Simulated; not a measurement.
# How the atoms of BaC₂ vibrate

BaC₂, tetragonal, space group I4/mmm (No. 139), a = 4.314 Å and c = 7.170 Å. The arrows show how the atoms move in one of the vibrations at the zone centre; half a period later all arrows turn round. Modes computed with PBEsol by linear response (a plane-wave cutoff of 420 eV and 8 × 8 × 8 k-points), at the computed lattice constants.

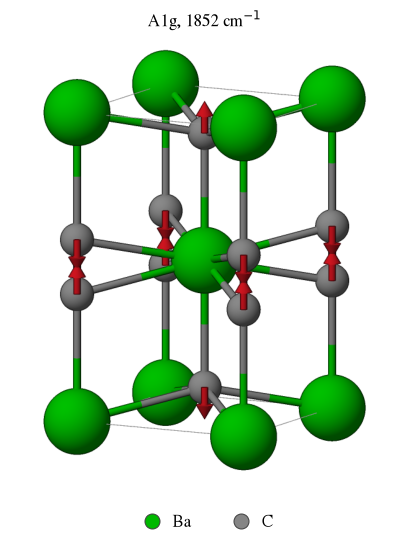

The A1g mode at 1852 cm⁻¹: the Ba atom stays at rest and the C atoms move. It is seen in Raman scattering.

Away from the zone centre this structure has imaginary frequencies with PBEsol, so it isn't stable at this level.

Whether BaC₂ takes this structure at room conditions isn't tested here.

Measured cost: 74 s on 4 threads of Arm Neoverse V2, shared host (DFPT phonons and Raman tensors, PBEsol, BaC2, 3 atoms, k-mesh 8×8×8, cutoff 420 eV).
